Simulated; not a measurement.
# Magnetic order in a calculation of EuCuSn

EuCuSn (space group C2/m, No. 12). Collinear spins, LDA+U. Arrows show the moments; their direction in space is only a way to draw them. Other atoms are drawn small. Thin lines mark a cell that repeats in the calculation.

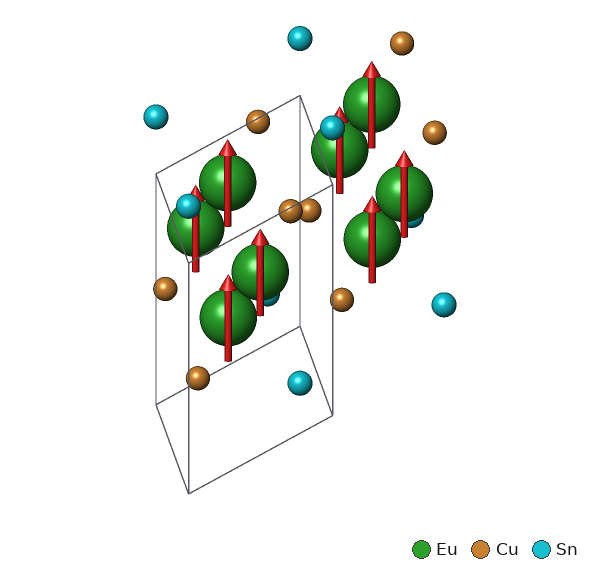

The Eu atoms carry 6.88 μB each, as the program attributes them to the atoms. All Eu moments point the same way: the order is ferromagnetic. One run doesn't tell whether another order has a lower energy.

Run time: 3.1 min on 4 threads of Arm Neoverse V2, shared host (SCF, LDA+U, spin-polarised, EuCuSn, 6 atoms, k-mesh 10×10×8, cutoff 420 eV).
